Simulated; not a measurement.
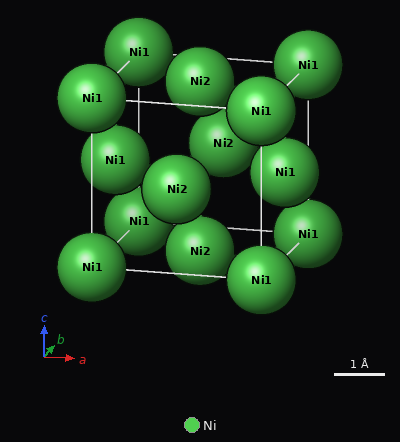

*The input geometry (spheres-only view of the cell 2 times as large as that of the calculation, set on its symmetry axes, seen slightly off an axis; atoms are numbered from 1 in the order of the input). An atom can appear more than once, as a periodic image.*

Single-point calculation of Ni (part 1 of 4)

- system: Ni (2 atoms in the cell)
- method: DFT, HSE06, PAW, plane waves, scalar-relativistic, spin-polarised (unnamed code)

The structure derives from an entry of the Crystallography Open Database. It belongs to a series of runs on one base structure; here: parallel moments, plain SCF. Figures and captions count atoms from 1; the log counts them from 0 in places.

### The program's output
```
Warning: crystal.symmetry: narrowed to the stabiliser of the k-point mesh — unitary ops 32 → 8; excluded 24 operations that carry a point of the 6×4×5 mesh (shift [0, 0, 0]) off the mesh (the run samples exactly the mesh kpoints.mp_grid names, as under crystal.symmetry.detect: false, and its converged state has the mesh's symmetry, not the crystal's; ε∞, the Born charges and the force constants of a linear response (`dielectric:` by the response, `phonons.method: dfpt`) are averaged over those of the crystal's operations that the state keeps within a tolerance, where `mesh_tensors`, `unaveraged_element` or `gamma_mean_max_change_ev_ang2` stands beside them; a row that `dielectric.field_direction` solves alone is averaged likewise, with nothing beside; a Γ-centred mesh of equal divisions is mapped onto itself by every operation and keeps the whole group, as does a half-shifted one under kpoints.further_shifts: images)
Warning: output.stress: scf.convergence.dr2_threshold = 1e-7 eV (the SCF's general default) is looser than the 2e-10 eV advised for a printed stress (1e-10 eV for each atom of the cell: 2). What an SCF threshold leaves in a stress goes as its square root, and in the free energy as the threshold itself, and one threshold admits the most on a small cell: of the crystals measured, under no hybrid functional and no lock of the moments, on runs that ended without the residual-converged pass, on stresses that held no estimate of that error, the worst erred by over 100 MPa in a component at 1e-7 eV an atom and by under 5 at 1e-10. Set scf.convergence.dr2_threshold to 2e-10 eV or tighter. The threshold is an SCF's pass mark: one that does not reach it within its budget of iterations ends unconverged, or closes short of it on a stop that the run arms, and scf.convergence.dr2_threshold's page says what that costs each kind of run
Warning: output.stress: scf.exx.energy_threshold = 1e-6 eV is looser than the 2e-8 eV advised for a stress under a hybrid functional (1e-8 eV for each atom of the cell: 2). Every SCF of the exchange loop can meet its threshold on dr2 while the loop round them stops early: no threshold on dr2 bounds what that leaves in the stress. Set scf.exx.energy_threshold to 2e-8 eV or tighter. The threshold is the loop's pass mark: a loop that does not reach it within its budget of cycles ends unconverged, and scf.exx.energy_threshold's page has the law
Engine: dft, x86_64-unknown-linux-gnu
Pseudopotentials: kind: paw
Pseudopotential: Ni, paw, valence charge 18, recommended cutoff 420 eV (normal), Ni.paw
Functional definition: HSE06
  parameter a = 0.25
  parameter omega = 0.11/bohr
  exchange = pbe_x - a*pbe_x_sr(omega) + a*exact_x_sr(omega)
  correlation = pbe_c
Crystal: 2 atoms, lattice volume = 22.597 Å³
Basis set: ecut = 420 eV, 451 PW (Γ), exchange–correlation on 36×60×36 points (8 copies of the dense FFT grid, shifted against one another)
Bands: 24, of which v1, the nominal top of the filled ones, is band 18 counted from 1 (17 counted from 0)
Symmetry: 8 space group operations
k-points: 42 of 120
Non-local potential: Ni, projectors of the file, l = 0: 3, l = 1: 2, l = 2: 3, l = 3: 1
PAW form: soft (Blöchl's): semilocal exchange-correlation on the pseudo side does not see the compensation charge
PAW frozen core: Ni, regenerated for the run's functional, and the local potential with it (the file was generated under x = pbe(κ = 0.804, μ = 0.2195149727645171), c = pbe(β = 0.06672455060314922))
PAW one-centre angular grid: Ni, 590 points (default); XC on 96 Gauss nodes
Initial density: superposition of atomic densities (chi_scale 0.1, normalization cell)
Starting moments: Σ|m| = 4 μB on 2 of 2 sites
Initial wavefunctions: pseudopotential atomic-orbital guess
Functional: x = pbe(κ = 0.804, μ = 0.2195149727645171), c = pbe(β = 0.06672455060314922), warm-up for x = pbe(κ = 0.804, μ = 0.2195149727645171) + 0.25 (exact − pbe) at short range (hse, ω = 0.20786987370883472 Å⁻¹), c = pbe(β = 0.06672455060314922); [...]
iter 1 solved again at ethr=6.52e-5 eV; its pass at ethr=1.00e-1 eV (dr2=2.35e-2 eV) is discarded
SCF iter   1: F=—  HF=-11678.895562 eV  |F-HF|=—  |Δ(HF+E_count)|=         —  Δρ=1.21e-1 (↑1.08e-1 ↓1.21e-1)  dr2=2.71e-2  dr2_m=2.68e0  M=1.949 μB ∫|m|=2.157 μB  β_m=0.30  ethr=6.52e-5  ⟨swp⟩=5.8  Hψ=13526  notcnv=0
Mixer restart at iter 1: flushing history
preconditioner: auto → none  [metal: Δε(μ)=0.019 eV  Ē_g=11.329 eV  σ=0.100 eV  W_gap=0.11  n_scr=6 (ndim 8)  ℏωp=34.9 eV  f_vac=0.000  D(μ)=2.86/eV (n_scr^D=36)  sad-step TF]
spin-set hold released at iteration 1 (the charge has settled, or the pull on large starting moments outlasts its swing): the magnetisation degrees of freedom join the quasi-Newton model from the next iteration; the mixer history was flushed
SCF iter   2: F=—  HF=-11679.101237 eV  |F-HF|=—  |Δ(HF+E_count)|=   2.06e-1  Δρ=9.14e-2 (↑7.97e-2 ↓9.14e-2)  dr2=1.99e-2  dr2_m=1.51e0  M=1.887 μB ∫|m|=2.089 μB  β_m=0.65  ethr=6.52e-5  ⟨swp⟩=2.0  Hψ=3997  notcnv=0
iter 3 solved again at ethr=5.35e-6 eV; its pass at ethr=5.54e-5 eV (dr2=1.93e-3 eV) is discarded
SCF iter   3: F=—  HF=-11679.401555 eV  |F-HF|=—  |Δ(HF+E_count)|=   3.00e-1  Δρ=1.83e-2 (↑1.83e-2 ↓1.50e-2)  dr2=1.93e-3  dr2_m=5.62e-2  M=1.467 μB ∫|m|=1.700 μB  β_m=0.70  ethr=5.35e-6  ⟨swp⟩=2.1  Hψ=8909  notcnv=0
SCF iter   4: F=—  HF=-11679.411103 eV  |F-HF|=—  |Δ(HF+E_count)|=   9.55e-3  Δρ=9.03e-3 (↑1.31e-3 ↓9.03e-3)  dr2=1.03e-2  dr2_m=4.30e-3  M=1.389 μB ∫|m|=1.606 μB  β_m=0.67  ethr=5.35e-6  ⟨swp⟩=3.5  Hψ=5619  notcnv=0
SCF iter   5: F=—  HF=-11679.412272 eV  |F-HF|=—  |Δ(HF+E_count)|=   1.17e-3  Δρ=6.78e-3 (↑5.08e-3 ↓6.78e-3)  dr2=1.55e-2  dr2_m=7.45e-4  M=1.400 μB ∫|m|=1.603 μB  β_m=0.57  ethr=5.35e-6  ⟨swp⟩=4.0  Hψ=6319  notcnv=0
SCF iter   6: F=—  HF=-11679.410739 eV  |F-HF|=—  |Δ(HF+E_count)|=   1.53e-3  Δρ=2.98e-3 (↑2.59e-3 ↓2.98e-3)  dr2=3.32e-3  dr2_m=1.28e-4  M=1.400 μB ∫|m|=1.596 μB  β_m=0.65  ethr=5.35e-6  ⟨swp⟩=3.0  Hψ=4398  notcnv=0
SCF iter   7: F=—  HF=-11679.410342 eV  |F-HF|=—  |Δ(HF+E_count)|=   3.97e-4  Δρ=9.65e-4 (↑9.65e-4 ↓6.48e-4)  dr2=2.77e-4  dr2_m=1.94e-5  M=1.397 μB ∫|m|=1.588 μB  β_m=0.72  ethr=5.35e-6  ⟨swp⟩=2.5  Hψ=3855  notcnv=0
SCF iter   8: F=—  HF=-11679.410330 eV  |F-HF|=—  |Δ(HF+E_count)|=   1.24e-5  Δρ=1.37e-4 (↑4.34e-5 ↓1.37e-4)  dr2=4.98e-7  dr2_m=1.48e-6  M=1.395 μB ∫|m|=1.583 μB  β_m=0.86  ethr=7.70e-7  ⟨swp⟩=3.0  Hψ=4079  notcnv=0
SCF iter   9: F=—  HF=-11679.410333 eV  |F-HF|=—  |Δ(HF+E_count)|=   3.35e-6  Δρ=6.08e-5 (↑2.57e-5 ↓6.08e-5)  dr2=4.85e-7  dr2_m=1.33e-7  M=1.395 μB ∫|m|=1.582 μB  β_m=0.86  ethr=1.38e-9  ⟨swp⟩=4.6  Hψ=6763  notcnv=0
SCF iter  10: F=—  HF=-11679.410333 eV  |F-HF|=—  |Δ(HF+E_count)|=   7.72e-8  Δρ=2.63e-5 (↑8.76e-6 ↓2.63e-5)  dr2=6.35e-8  dr2_m=2.95e-8  M=1.395 μB ∫|m|=1.582 μB  β_m=0.78  ethr=1.35e-9  ⟨swp⟩=2.3  Hψ=3618  notcnv=0
SCF iter  11: F=—  HF=-11679.410333 eV  |F-HF|=—  |Δ(HF+E_count)|=   5.03e-9  Δρ=5.11e-6 (↑1.86e-6 ↓5.11e-6)  dr2=3.23e-9  dr2_m=1.62e-9  M=1.395 μB ∫|m|=1.582 μB  β_m=0.89  ethr=1.76e-10  ⟨swp⟩=3.0  Hψ=4166  notcnv=0
SCF iter  12: F=—  HF=-11679.410333 eV  |F-HF|=—  |Δ(HF+E_count)|=   2.50e-9  Δρ=3.90e-6 (↑9.91e-7 ↓3.90e-6)  dr2=1.79e-9  dr2_m=5.77e-10  M=1.395 μB ∫|m|=1.582 μB  β_m=0.83  ethr=8.97e-12  ⟨swp⟩=3.7  Hψ=4512  notcnv=0
SCF iter  13: F=—  HF=-11679.410333 eV  |F-HF|=—  |Δ(HF+E_count)|=  1.11e-10  Δρ=1.76e-6 (↑1.75e-6 ↓1.76e-6)  dr2=1.34e-9  dr2_m=4.39e-11  M=1.395 μB ∫|m|=1.582 μB  β_m=0.73  ethr=4.99e-12  ⟨swp⟩=3.4  Hψ=4723  notcnv=0
SCF iter  14: F=-11679.410333 eV  HF=-11679.410333 eV  |F-HF|=1.31e-10  |Δ(HF+E_count)|=  1.80e-10  Δρ=6.31e-7 (↑6.31e-7 ↓5.32e-7)  dr2=1.49e-10  dr2_m=5.52e-12  M=1.395 μB ∫|m|=1.582 μB  ethr=3.72e-12  ⟨swp⟩=2.1  Hψ=3594  notcnv=0
SCF 1 converged in 14 iterations: F = -11679.410333 eV  dr2 = 1.49e-10
  greatest PAW one-centre occupation: 1.001 electrons in one spin orbital (limit 2), on the Ni atom at site 1 (counted from 0), in its partial waves of l = 1
Initial density: handed on by an earlier stage of this run
Starting moments: Σ|m| = 4 μB on 2 of 2 sites; this step starts from the density that it was given
Initial wavefunctions: those handed on with the density
Functional: x = pbe(κ = 0.804, μ = 0.2195149727645171) + 0.25 (exact − pbe) at short range (hse, ω = 0.20786987370883472 Å⁻¹), c = pbe(β = 0.06672455060314922); HSE06 as pw.x's `hse` composes it (authors' and Libxc's form: `xc: wpbeh`)
Exchange kernel: α = 0.2500, screened, ω = 0.2079 Å⁻¹, Wigner–Seitz truncation, v(0) = 1015.8075 eV·Å³, q-mesh 6×4×5, nearest image of the exchange supercell L = 12.59 Å, pair-density grid 12×18×12, without the augmentation charges, whose exchange is taken in its separable form by FFT convolution over the k-point  [...]
Frozen-core exchange: fock
iter 1 solved again at ethr=1.19e-3 eV; its pass at ethr=1.00e-1 eV (dr2=4.29e-1 eV) is discarded
```

The unnamed-code run behind this (2 atoms in its input) took 1.8 min (wall time) on 4 threads of Intel Xeon at 2.7 GHz, with a peak memory of 0.85 GiB. Command: `dft run input.yaml --threads 4 --pin off --max-ram 10240MiB --backend cpu --events-out ev --progress --plain --runs-dir out`. The host was shared, and the unnamed code was a development build.
